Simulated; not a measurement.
**Geometry relaxation, with input and output: TiW (part 1 of 2)**

TiW (P4/nmm, 8 atoms in the cell), computed with DFT PBEsol, scalar-relativistic, plane waves, PAW, no spin polarisation.

The structure derives from an entry of the Crystallography Open Database. It belongs to a series of runs on one base structure; here: superlattice of 4 and 4 planes along [0 0 1]. Figures and captions count atoms from 1; the log counts them from 0 in places.

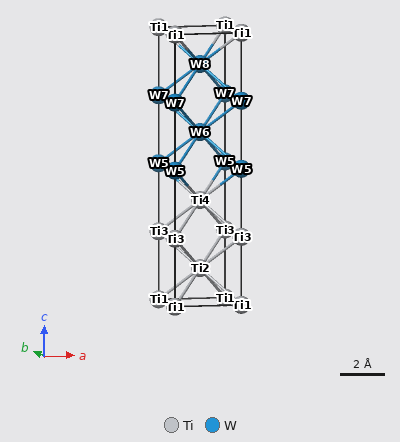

**Figure 1.** The structure as given in the input (ball-and-stick view of the cell of the calculation, seen slightly off an axis; atoms are numbered from 1 in the order of the input). Near neighbours in the crystal (not all of them lie inside the picture): Ti has 4 Ti at 2.76 Å and 4 W at 2.76 Å; Ti has 8 Ti at 2.76 Å; W has 4 Ti at 2.76 Å and 4 W at 2.76 Å; W has 8 W at 2.76 Å.

**Input**
```yaml
crystal:
  lattice:
    - [3.1822997218, 0.0, 0.0]
    - [0.0, 3.1822997218, 0.0]
    - [0.0, 0.0, 12.7291988874]
  atoms:
    - { symbol: Ti, position: [0.0, 0.0, 0.0] }
    - { symbol: Ti, position: [0.5, 0.5, 0.125] }
    - { symbol: Ti, position: [0.0, 0.0, 0.25] }
    - { symbol: Ti, position: [0.5, 0.5, 0.375] }
    - { symbol: W, position: [0.0, 0.0, 0.5] }
    - { symbol: W, position: [0.5, 0.5, 0.625] }
    - { symbol: W, position: [0.0, 0.0, 0.75] }
    - { symbol: W, position: [0.5, 0.5, 0.875] }
basis:
  ecutwfc: 420
kpoints:
  mp_grid: { grid: [12, 12, 4] }
hamiltonian:
  xc: pbesol
scf:
  occupations: { method: gaussian, width: 0.1 }
output:
  forces: true
  stress: true
  eigenvalues: true
  populations: true
relax:
  adjacent_minimum: "off"
  f_tol: 0.01
  max_steps: 45
  cell: { stress_tol: 0.05 }
```

Hardware: 2 threads of Arm Neoverse V1, 24 GiB of memory available, shared host.

Launched with:
```bash
dft run input.yaml --threads 2 --pin off --max-ram 5120MiB --backend cpu --events-out ev --progress --plain --runs-dir out
```

**What the program printed**
```
Engine: dft, aarch64-unknown-linux-gnu
Pseudopotentials: kind: paw
Pseudopotential: Ti, paw, valence charge 12, recommended cutoff 420 eV (normal), Ti.paw
Pseudopotential: W, paw, valence charge 14, recommended cutoff 420 eV (normal), W.paw
Functional definition: PBEsol
  exchange = pbesol_x
  correlation = pbesol_c
Crystal: 8 atoms, lattice volume = 128.909 Å³
Basis set: ecut = 420 eV, 2555 PW (Γ), exchange–correlation on 48×48×180 points (8 copies of the dense FFT grid, shifted against one another)
Bands: 63, of which v1, the nominal top of the filled ones, is band 52 counted from 1 (51 counted from 0)
Symmetry: 16 space group operations
Space group: P4/nmm (ITA 129), of the structure as read, at distance tolerance 5.1e-5 Å
k-points: 84 of 576
Non-local potential: Ti, projectors of the file, l = 0: 3, l = 1: 2, l = 2: 3, l = 3: 1
Non-local potential: W, projectors of the file, l = 0: 3, l = 1: 2, l = 2: 2, l = 3: 1
PAW form: soft (Blöchl's): semilocal exchange-correlation on the pseudo side does not see the compensation charge
PAW frozen core: Ti, regenerated for the run's functional, and the local potential with it (the file was generated under x = pbe(κ = 0.804, μ = 0.2195149727645171), c = pbe(β = 0.06672455060314922))
PAW frozen core: W, regenerated for the run's functional, and the local potential with it (the file was generated under x = pbe(κ = 0.804, μ = 0.2195149727645171), c = pbe(β = 0.06672455060314922))
PAW one-centre angular grid: Ti, 590 points (default); XC on 64 Gauss nodes
PAW one-centre angular grid: W, 590 points (default); XC on 64 Gauss nodes
Initial density: superposition of atomic densities (neutral atoms: chi_scale 0, normalization atom), corrected by the library's trained network
Initial wavefunctions: pseudopotential atomic-orbital guess
Functional: x = pbesol(κ = 0.804, μ = 0.12345679012345678), c = pbesol(β = 0.046)
SCF iter   1: F=—  HF=-50921.580534 eV  |F-HF|=—  |Δ(HF+E_count)|=         —  Δρ=6.91e-3  dr2=9.69e-1  ethr=1.77e-3  ⟨swp⟩=5.0  Hψ=19546  notcnv=0
preconditioner: auto → Kerker (q_TF=auto, 2.632 Å⁻¹)  [metal: Δε(μ)=0.001 eV  Ē_g=3.871 eV  σ=0.100 eV  W_gap=0.01  n_scr=38 (ndim 8)  ℏωp=20.7 eV  f_vac=0.000  D(μ)=12.27/eV (n_scr^D=148)]
SCF iter   2: F=—  HF=-50921.563337 eV  |F-HF|=—  |Δ(HF+E_count)|=   1.72e-2  Δρ=3.57e-3  dr2=2.70e-1  ethr=9.32e-4  ⟨swp⟩=1.0  Hψ=6132  notcnv=0  defer=2
SCF iter   3: F=—  HF=-50921.555508 eV  |F-HF|=—  |Δ(HF+E_count)|=   7.83e-3  Δρ=6.09e-4  dr2=5.32e-3  ethr=2.59e-4  ⟨swp⟩=1.0  Hψ=4992  notcnv=0  defer=2
SCF iter   4: F=—  HF=-50921.555252 eV  |F-HF|=—  |Δ(HF+E_count)|=   2.57e-4  Δρ=1.40e-4  dr2=6.56e-5  ethr=5.11e-6  ⟨swp⟩=1.4  Hψ=5122  notcnv=0  defer=2
SCF iter   5: F=—  HF=-50921.555208 eV  |F-HF|=—  |Δ(HF+E_count)|=   4.42e-5  Δρ=4.00e-5  dr2=3.82e-6  ethr=6.31e-8  ⟨swp⟩=2.0  Hψ=6779  notcnv=0  defer=123
SCF iter   6: F=—  HF=-50921.555207 eV  |F-HF|=—  |Δ(HF+E_count)|=   3.82e-7  Δρ=1.06e-5  dr2=1.95e-7  ethr=3.67e-9  ⟨swp⟩=2.2  Hψ=6707  notcnv=0  defer=132
SCF iter   7: F=-50921.555207 eV  HF=-50921.555207 eV  |F-HF|=1.13e-8  |Δ(HF+E_count)|=   3.33e-8  Δρ=2.18e-6  dr2=1.27e-8  ethr=9.62e-11  ⟨swp⟩=10.4  Hψ=20689  notcnv=0
SCF 1 converged in 7 iterations: F = -50921.555207 eV  dr2 = 1.27e-8
  greatest PAW one-centre occupation: 1.000 electrons in one spin orbital (limit 2), on the W atom at site 6 (counted from 0), in its partial waves of l = 0
relax step   1: F+E_penalty+E_count = -50921.55520709 eV  Δ(F+E_penalty+E_count) = +0.000e0 eV  max|allowed force component| = 8.753e-1 eV/Å  Δτ_max = 0.0000 Å  P = -4.046 GPa  Ω = 128.909 Å³  (7 SCF iters, dr2 threshold 1.00e-7 eV, accepted)
Crystal: 8 atoms, lattice volume = 122.690 Å³
Basis set: ecut = 420 eV, 2417 PW (Γ), exchange–correlation on 48×48×180 points (8 copies of the dense FFT grid, shifted against one another)
Initial density: handed on by an earlier stage of this run
Initial wavefunctions: those handed on with the density
iter 1 solved again at ethr=2.75e-3 eV; its pass at ethr=3.10e-3 eV (dr2=2.87e0 eV) is discarded
SCF iter   1: F=—  HF=-50921.622219 eV  |F-HF|=—  |Δ(HF+E_count)|=         —  Δρ=2.32e-2  dr2=2.88e0  ethr=2.75e-3  ⟨swp⟩=1.1  Hψ=31093  notcnv=0
preconditioner: auto → Kerker (q_TF=auto, 2.654 Å⁻¹)  [metal: Δε(μ)=0.006 eV  Ē_g=4.148 eV  σ=0.100 eV  W_gap=0.03  n_scr=38 (ndim 8)  ℏωp=21.2 eV  f_vac=0.000  D(μ)=10.94/eV (n_scr^D=112)]
SCF iter   2: F=—  HF=-50921.414666 eV  |F-HF|=—  |Δ(HF+E_count)|=   2.08e-1  Δρ=1.21e-2  dr2=7.93e-1  ethr=2.75e-3  ⟨swp⟩=1.4  Hψ=5374  notcnv=0
SCF iter   3: F=—  HF=-50921.320950 eV  |F-HF|=—  |Δ(HF+E_count)|=   9.37e-2  Δρ=1.96e-3  dr2=1.72e-2  ethr=7.62e-4  ⟨swp⟩=2.5  Hψ=8455  notcnv=0  defer=13
SCF iter   4: F=—  HF=-50921.318327 eV  |F-HF|=—  |Δ(HF+E_count)|=   2.62e-3  Δρ=3.48e-4  dr2=1.64e-4  ethr=1.66e-5  ⟨swp⟩=2.0  Hψ=7489  notcnv=0  defer=16
SCF iter   5: F=—  HF=-50921.318301 eV  |F-HF|=—  |Δ(HF+E_count)|=   2.58e-5  Δρ=8.42e-5  dr2=8.93e-6  ethr=1.58e-7  ⟨swp⟩=2.0  Hψ=8279  notcnv=0  defer=16
SCF iter   6: F=-50921.318299 eV  HF=-50921.318299 eV  |F-HF|=7.00e-7  |Δ(HF+E_count)|=   1.66e-6  Δρ=2.13e-5  dr2=7.92e-7  ethr=7.69e-10  ⟨swp⟩=14.5  Hψ=25820  notcnv=0
SCF 2 converged in 6 iterations: F = -50921.318299 eV  dr2 = 7.92e-7
  greatest PAW one-centre occupation: 1.000 electrons in one spin orbital (limit 2), on the W atom at site 7 (counted from 0), in its partial waves of l = 0
relax step   2: F+E_penalty+E_count = -50921.31829865 eV  Δ(F+E_penalty+E_count) = +2.369e-1 eV  max|allowed force component| = 1.796e0 eV/Å  Δτ_max = 0.1972 Å  P = +13.375 GPa  Ω = 122.690 Å³  energy of the carried Pulay correction = +1.366e-3 eV  (6 SCF iters, dr2 threshold 8.00e-7 eV, rejected (line search))
Crystal: 8 atoms, lattice volume = 127.589 Å³
Basis set: ecut = 420 eV, 2515 PW (Γ), exchange–correlation on 48×48×180 points (8 copies of the dense FFT grid, shifted against one another)
SCF iter   1: F=—  HF=-50921.926327 eV  |F-HF|=—  |Δ(HF+E_count)|=         —  Δρ=1.55e-2  dr2=3.70e0  ethr=3.10e-3  ⟨swp⟩=10.6  Hψ=24443  notcnv=0  defer=1
preconditioner: auto → Kerker (q_TF=auto, 2.637 Å⁻¹)  [metal: Δε(μ)=0.008 eV  Ē_g=4.011 eV  σ=0.100 eV  W_gap=0.04  n_scr=38 (ndim 8)  ℏωp=20.8 eV  f_vac=0.000  D(μ)=11.57/eV (n_scr^D=132)]
SCF iter   2: F=—  HF=-50921.810420 eV  |F-HF|=—  |Δ(HF+E_count)|=   1.16e-1  Δρ=8.58e-3  dr2=1.36e0  ethr=3.10e-3  ⟨swp⟩=1.0  Hψ=6132  notcnv=0  defer=4
SCF iter   3: F=—  HF=-50921.748673 eV  |F-HF|=—  |Δ(HF+E_count)|=   6.17e-2  Δρ=1.28e-3  dr2=3.91e-3  ethr=1.30e-3  ⟨swp⟩=2.2  Hψ=5675  notcnv=0  defer=22
SCF iter   4: F=—  HF=-50921.747937 eV  |F-HF|=—  |Δ(HF+E_count)|=   7.37e-4  Δρ=3.19e-4  dr2=9.39e-4  ethr=3.76e-6  ⟨swp⟩=2.0  Hψ=7720  notcnv=0  defer=231
SCF iter   5: F=—  HF=-50921.747857 eV  |F-HF|=—  |Δ(HF+E_count)|=   8.01e-5  Δρ=8.28e-5  dr2=1.44e-5  ethr=9.03e-7  ⟨swp⟩=2.0  Hψ=5938  notcnv=0  defer=231
SCF iter   6: F=—  HF=-50921.747905 eV  |F-HF|=—  |Δ(HF+E_count)|=   4.87e-5  Δρ=1.85e-5  dr2=4.35e-7  ethr=1.39e-8  ⟨swp⟩=2.0  Hψ=6666  notcnv=0  defer=231
SCF iter   7: F=—  HF=-50921.747874 eV  |F-HF|=—  |Δ(HF+E_count)|=   3.12e-5  Δρ=4.03e-6  dr2=3.13e-8  ethr=4.18e-10  ⟨swp⟩=2.0  Hψ=7743  notcnv=0  defer=258
SCF iter   8: F=—  HF=-50921.747874 eV  |F-HF|=—  |Δ(HF+E_count)|=   3.90e-9  Δρ=6.49e-7  dr2=8.55e-10  ethr=3.01e-11  ⟨swp⟩=2.0  Hψ=6793  notcnv=0  defer=258
SCF iter   9: F=-50921.747874 eV  HF=-50921.747874 eV  |F-HF|=6.55e-11  |Δ(HF+E_count)|=  5.82e-11  Δρ=1.48e-7  dr2=7.25e-11  ethr=1.00e-12  ⟨swp⟩=13.8  Hψ=22289  notcnv=0
the search or the solves at the SCF's close seem to have found levels that the self-consistency loop had missed (the run counts 4). By its estimate they hold under 1e-12 electrons; where the run keeps them, the occupations were computed again with them
SCF 3 converged in 9 iterations: F = -50921.747874 eV  dr2 = 7.25e-11
relax step   3: F+E_penalty+E_count = -50921.74787408 eV  Δ(F+E_penalty+E_count) = -1.927e-1 eV  max|allowed force component| = 3.076e-1 eV/Å  Δτ_max = 0.0965 Å  P = +0.144 GPa  Ω = 127.589 Å³  energy of the carried Pulay correction = +2.843e-4 eV  (9 SCF iters, accepted)
Crystal: 8 atoms, lattice volume = 128.861 Å³
Basis set: ecut = 420 eV, 2539 PW (Γ), exchange–correlation on 48×48×180 points (8 copies of the dense FFT grid, shifted against one another)
SCF iter   1: F=—  HF=-50922.219035 eV  |F-HF|=—  |Δ(HF+E_count)|=         —  Δρ=2.71e-2  dr2=1.53e1  ethr=3.10e-3  ⟨swp⟩=11.7  Hψ=21551  notcnv=0
preconditioner: auto → Kerker (q_TF=auto, 2.633 Å⁻¹)  [metal: Δε(μ)=0.008 eV  Ē_g=4.099 eV  σ=0.100 eV  W_gap=0.04  n_scr=38 (ndim 8)  ℏωp=20.7 eV  f_vac=0.000  D(μ)=10.13/eV (n_scr^D=110)]
SCF iter   2: F=—  HF=-50921.918473 eV  |F-HF|=—  |Δ(HF+E_count)|=   3.01e-1  Δρ=1.37e-2  dr2=5.11e0  ethr=3.10e-3  ⟨swp⟩=1.8  Hψ=6289  notcnv=0  defer=128
SCF iter   3: F=—  HF=-50921.783177 eV  |F-HF|=—  |Δ(HF+E_count)|=   1.35e-1  Δρ=3.22e-3  dr2=2.08e-2  ethr=3.10e-3  ⟨swp⟩=2.2  Hψ=6367  notcnv=0  defer=130
SCF iter   4: F=—  HF=-50921.780660 eV  |F-HF|=—  |Δ(HF+E_count)|=   2.52e-3  Δρ=1.11e-3  dr2=1.41e-2  ethr=2.00e-5  ⟨swp⟩=2.1  Hψ=7435  notcnv=0  defer=251
SCF iter   5: F=—  HF=-50921.780069 eV  |F-HF|=—  |Δ(HF+E_count)|=   5.91e-4  Δρ=2.64e-4  dr2=1.50e-3  ethr=1.35e-5  ⟨swp⟩=1.0  Hψ=5011  notcnv=0  defer=251
SCF iter   6: F=—  HF=-50921.780003 eV  |F-HF|=—  |Δ(HF+E_count)|=   6.68e-5  Δρ=7.30e-5  dr2=3.62e-5  ethr=1.44e-6  ⟨swp⟩=1.0  Hψ=5011  notcnv=0  defer=251
SCF iter   7: F=—  HF=-50921.780002 eV  |F-HF|=—  |Δ(HF+E_count)|=   8.28e-7  Δρ=1.76e-5  dr2=8.67e-7  ethr=3.48e-8  ⟨swp⟩=2.0  Hψ=6110  notcnv=0  defer=250
SCF iter   8: F=-50921.780002 eV  HF=-50921.780002 eV  |F-HF|=5.36e-8  |Δ(HF+E_count)|=   6.58e-8  Δρ=3.26e-6  dr2=5.66e-8  ethr=7.69e-10  ⟨swp⟩=14.2  Hψ=21752  notcnv=0
the search or the solves at the SCF's close seem to have found levels that the self-consistency loop had missed (the run counts 1). By its estimate they hold under 1e-12 electrons; where the run keeps them, the occupations were computed again with them
SCF 4 converged in 8 iterations: F = -50921.780002 eV  dr2 = 5.66e-8
relax step   4: F+E_penalty+E_count = -50921.78000171 eV  Δ(F+E_penalty+E_count) = -3.213e-2 eV  max|allowed force component| = 1.144e-1 eV/Å  Δτ_max = 0.0840 Å  P = +0.298 GPa  Ω = 128.861 Å³  energy of the carried Pulay correction = +1.027e-5 eV  (8 SCF iters, dr2 threshold 8.00e-7 eV, accepted)
Crystal: 8 atoms, lattice volume = 128.766 Å³
Basis set: ecut = 420 eV, 2523 PW (Γ), exchange–correlation on 48×48×180 points (8 copies of the dense FFT grid, shifted against one another)
iter 1 solved again at ethr=4.99e-5 eV; its pass at ethr=3.10e-3 eV (dr2=5.19e-2 eV) is discarded
SCF iter   1: F=—  HF=-50921.785310 eV  |F-HF|=—  |Δ(HF+E_count)|=         —  Δρ=2.12e-3  dr2=5.10e-2  ethr=4.99e-5  ⟨swp⟩=1.1  Hψ=20241  notcnv=0
preconditioner: auto → Kerker (q_TF=auto, 2.633 Å⁻¹)  [metal: Δε(μ)=0.004 eV  Ē_g=3.933 eV  σ=0.100 eV  W_gap=0.02  n_scr=38 (ndim 8)  ℏωp=20.7 eV  f_vac=0.000  D(μ)=11.20/eV (n_scr^D=120)]
SCF iter   2: F=—  HF=-50921.783778 eV  |F-HF|=—  |Δ(HF+E_count)|=   1.53e-3  Δρ=9.98e-4  dr2=1.55e-2  ethr=4.90e-5  ⟨swp⟩=1.0  Hψ=5292  notcnv=0
SCF iter   3: F=—  HF=-50921.783107 eV  |F-HF|=—  |Δ(HF+E_count)|=   6.71e-4  Δρ=1.41e-4  dr2=2.48e-4  ethr=1.49e-5  ⟨swp⟩=1.1  Hψ=5297  notcnv=0
SCF iter   4: F=—  HF=-50921.783099 eV  |F-HF|=—  |Δ(HF+E_count)|=   8.72e-6  Δρ=3.78e-5  dr2=2.39e-6  ethr=2.39e-7  ⟨swp⟩=1.9  Hψ=5668  notcnv=0
iter 5 did not close the SCF: its close was put off for the readings that it lacked (scf_convergence_deferred on its scf_iter line)
SCF iter   5: F=-50921.783099 eV  HF=-50921.783099 eV  |F-HF|=1.23e-7  |Δ(HF+E_count)|=   1.67e-7  Δρ=7.08e-6  dr2=1.51e-7  ethr=2.30e-9  ⟨swp⟩=2.0  Hψ=6954  notcnv=0
SCF iter   6: F=-50921.783099 eV  HF=-50921.783099 eV  |F-HF|=2.90e-9  |Δ(HF+E_count)|=   5.59e-9  Δρ=1.42e-6  dr2=4.17e-9  ethr=1.45e-10  ⟨swp⟩=4.9  Hψ=16587  notcnv=0
SCF 5 converged in 6 iterations: F = -50921.783099 eV  dr2 = 4.17e-9
relax step   5: F+E_penalty+E_count = -50921.78309880 eV  Δ(F+E_penalty+E_count) = -3.097e-3 eV  max|allowed force component| = 6.561e-2 eV/Å  Δτ_max = 0.0074 Å  P = +0.213 GPa  Ω = 128.766 Å³  energy of the carried Pulay correction = +3.076e-5 eV  (6 SCF iters, dr2 threshold 8.00e-7 eV, accepted)
Crystal: 8 atoms, lattice volume = 128.937 Å³
Basis set: ecut = 420 eV, 2531 PW (Γ), exchange–correlation on 48×48×180 points (8 copies of the dense FFT grid, shifted against one another)
iter 1 solved again at ethr=3.44e-4 eV; its pass at ethr=3.10e-3 eV (dr2=3.58e-1 eV) is discarded
SCF iter   1: F=—  HF=-50921.794137 eV  |F-HF|=—  |Δ(HF+E_count)|=         —  Δρ=4.95e-3  dr2=3.55e-1  ethr=3.44e-4  ⟨swp⟩=1.1  Hψ=19976  notcnv=0
preconditioner: auto → Kerker (q_TF=auto, 2.632 Å⁻¹)  [metal: Δε(μ)=0.005 eV  Ē_g=3.954 eV  σ=0.100 eV  W_gap=0.03  n_scr=38 (ndim 8)  ℏωp=20.7 eV  f_vac=0.000  D(μ)=11.02/eV (n_scr^D=120)]
SCF iter   2: F=—  HF=-50921.786395 eV  |F-HF|=—  |Δ(HF+E_count)|=   7.74e-3  Δρ=2.19e-3  dr2=9.44e-2  ethr=3.41e-4  ⟨swp⟩=1.0  Hψ=5292  notcnv=0
SCF iter   3: F=—  HF=-50921.783783 eV  |F-HF|=—  |Δ(HF+E_count)|=   2.61e-3  Δρ=2.44e-4  dr2=6.20e-4  ethr=9.07e-5  ⟨swp⟩=1.0  Hψ=5293  notcnv=0
SCF iter   4: F=—  HF=-50921.783784 eV  |F-HF|=—  |Δ(HF+E_count)|=   3.47e-8  Δρ=7.64e-5  dr2=1.50e-5  ethr=5.97e-7  ⟨swp⟩=1.7  Hψ=5449  notcnv=0
SCF iter   5: F=—  HF=-50921.783788 eV  |F-HF|=—  |Δ(HF+E_count)|=   4.67e-6  Δρ=1.81e-5  dr2=1.10e-6  ethr=1.44e-8  ⟨swp⟩=2.0  Hψ=6293  notcnv=0
SCF iter   6: F=-50921.783788 eV  HF=-50921.783788 eV  |F-HF|=4.47e-8  |Δ(HF+E_count)|=   6.33e-8  Δρ=4.18e-6  dr2=5.21e-8  ethr=2.59e-10  ⟨swp⟩=8.3  Hψ=20369  notcnv=0
SCF 6 converged in 6 iterations: F = -50921.783788 eV  dr2 = 5.21e-8
relax step   6: F+E_penalty+E_count = -50921.78378807 eV  Δ(F+E_penalty+E_count) = -6.893e-4 eV  max|allowed force component| = 2.298e-2 eV/Å  Δτ_max = 0.0124 Å  P = +0.011 GPa  Ω = 128.937 Å³  energy of the carried Pulay correction = -6.057e-6 eV  (6 SCF iters, dr2 threshold 2.69e-7 eV, accepted)
Crystal: 8 atoms, lattice volume = 128.919 Å³
iter 1 solved again at ethr=1.44e-5 eV; its pass at ethr=3.10e-3 eV (dr2=1.50e-2 eV) is discarded
SCF iter   1: F=—  HF=-50921.784249 eV  |F-HF|=—  |Δ(HF+E_count)|=         —  Δρ=9.50e-4  dr2=1.50e-2  ethr=1.44e-5  ⟨swp⟩=1.0  Hψ=19755  notcnv=0
preconditioner: auto → Kerker (q_TF=auto, 2.632 Å⁻¹)  [metal: Δε(μ)=0.003 eV  Ē_g=3.934 eV  σ=0.100 eV  W_gap=0.02  n_scr=38 (ndim 8)  ℏωp=20.7 eV  f_vac=0.000  D(μ)=11.18/eV (n_scr^D=120)]
SCF iter   2: F=—  HF=-50921.783966 eV  |F-HF|=—  |Δ(HF+E_count)|=   2.83e-4  Δρ=4.42e-4  dr2=4.18e-3  ethr=1.44e-5  ⟨swp⟩=1.0  Hψ=5292  notcnv=0
SCF iter   3: F=—  HF=-50921.783859 eV  |F-HF|=—  |Δ(HF+E_count)|=   1.08e-4  Δρ=5.12e-5  dr2=2.18e-5  ethr=4.02e-6  ⟨swp⟩=1.0  Hψ=5292  notcnv=0
SCF iter   4: F=—  HF=-50921.783845 eV  |F-HF|=—  |Δ(HF+E_count)|=   1.35e-5  Δρ=1.18e-5  dr2=3.24e-7  ethr=2.09e-8  ⟨swp⟩=1.7  Hψ=5418  notcnv=0
SCF iter   5: F=—  HF=-50921.783845 eV  |F-HF|=—  |Δ(HF+E_count)|=   1.07e-8  Δρ=3.15e-6  dr2=3.39e-8  ethr=3.11e-10  ⟨swp⟩=2.0  Hψ=6673  notcnv=0
SCF iter   6: F=-50921.783845 eV  HF=-50921.783845 eV  |F-HF|=5.68e-10  |Δ(HF+E_count)|=   2.46e-9  Δρ=7.69e-7  dr2=8.27e-10  ethr=3.17e-11  ⟨swp⟩=6.0  Hψ=17838  notcnv=0
SCF 7 converged in 6 iterations: F = -50921.783845 eV  dr2 = 8.27e-10
relax step   7: F+E_penalty+E_count = -50921.78384517 eV  Δ(F+E_penalty+E_count) = -5.710e-5 eV  max|allowed force component| = 5.247e-3 eV/Å  Δτ_max = 0.0020 Å  P = -0.003 GPa  Ω = 128.919 Å³  energy of the carried Pulay correction = -2.129e-6 eV  (6 SCF iters, dr2 threshold 3.30e-8 eV, accepted)
Initial wavefunctions: pseudopotential atomic-orbital guess (no wavefunctions were taken with the density)
iter 1 solved again at ethr=1.83e-6 eV; its pass at ethr=3.10e-3 eV (dr2=1.90e-3 eV) is discarded
SCF iter   1: F=—  HF=-50921.783949 eV  |F-HF|=—  |Δ(HF+E_count)|=         —  Δρ=1.62e-4  dr2=1.13e-6  ethr=1.83e-6  ⟨swp⟩=2.8  Hψ=30840  notcnv=0
eigensolver tolerance schedule: the retry pair's looser diagonalisation over-reported the residual by 1676.48 of it (diagonalisation noise at 87.09 of the residual, at the tolerance the schedule requests for it); recorded, not acted on — ethr = c·dr2/N_el stays at c = 1.0e-1
preconditioner: auto → Kerker (q_TF=auto, 2.632 Å⁻¹)  [metal: Δε(μ)=0.003 eV  Ē_g=3.938 eV  σ=0.100 eV  W_gap=0.02  n_scr=38 (ndim 8)  ℏωp=20.7 eV  f_vac=0.000  D(μ)=11.16/eV (n_scr^D=120)]
SCF iter   2: F=—  HF=-50921.783947 eV  |F-HF|=—  |Δ(HF+E_count)|=   2.56e-6  Δρ=8.28e-5  dr2=3.02e-7  ethr=1.09e-9  ⟨swp⟩=2.9  Hψ=8826  notcnv=0
SCF iter   3: F=—  HF=-50921.783946 eV  |F-HF|=—  |Δ(HF+E_count)|=   2.43e-7  Δρ=1.72e-6  dr2=4.93e-9  ethr=2.90e-10  ⟨swp⟩=2.0  Hψ=9278  notcnv=0
SCF iter   4: F=—  HF=-50921.783946 eV  |F-HF|=—  |Δ(HF+E_count)|=  6.55e-11  Δρ=5.39e-7  dr2=3.58e-10  ethr=4.75e-12  ⟨swp⟩=1.5  Hψ=5551  notcnv=0
iter 5 did not close the SCF: its close was put off for the readings that it lacked (scf_convergence_deferred on its scf_iter line)
SCF iter   5: F=-50921.783946 eV  HF=-50921.783946 eV  |F-HF|=7.28e-12  |Δ(HF+E_count)|=  2.18e-11  Δρ=6.82e-8  dr2=3.99e-12  ethr=1.00e-12  ⟨swp⟩=1.0  Hψ=5292  notcnv=0
SCF iter   6: F=-50921.783946 eV  HF=-50921.783946 eV  |F-HF|=0.00e0  |Δ(HF+E_count)|=    0.00e0  Δρ=1.98e-8  dr2=8.71e-13  ethr=1.00e-12  ⟨swp⟩=4.1  Hψ=17157  notcnv=0
SCF 8 converged in 6 iterations: F = -50921.783946 eV  dr2 = 8.71e-13
relax step   8: F+E_penalty+E_count = -50921.78394626 eV  Δ(F+E_penalty+E_count) = -1.011e-4 eV  max|allowed force component| = 5.233e-3 eV/Å  Δτ_max = 0.0000 Å  P = +0.001 GPa  Ω = 128.919 Å³  stress off target by 5.60e-3 GPa  SCF on the basis re-selected at this cell (its energy is not comparable with the rows above)  (6 SCF iters)
```

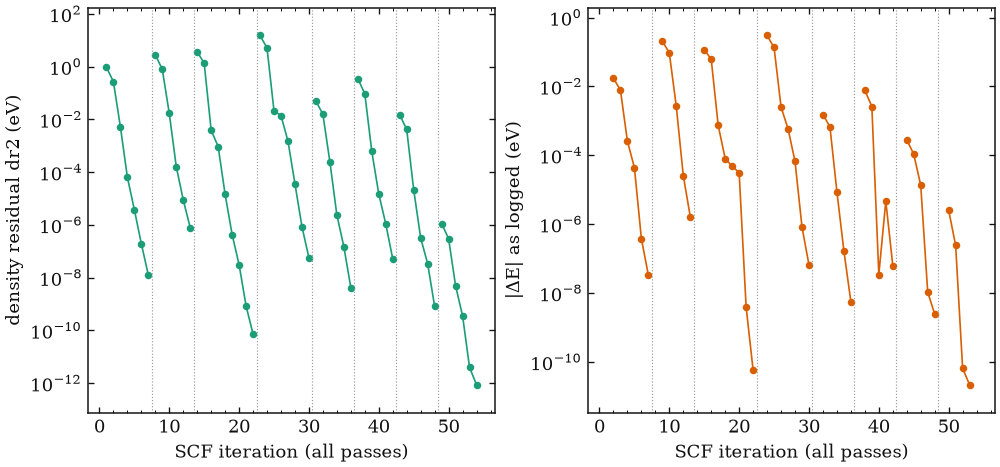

**Figure 2.** Convergence of the self-consistent field: density residual dr2 and size of the energy change against the SCF iteration. The dotted lines part the SCF passes of the relaxation: geometry steps, rejected trials and re-solves on a re-selected basis. The 8 passes take 6 to 9 iterations each, 54 in all.

The PBEsol cell relaxation behind this (8 atoms in its input) took 3.1 min on 2 threads of Arm Neoverse V1. The machine was shared, and the program was a development build.
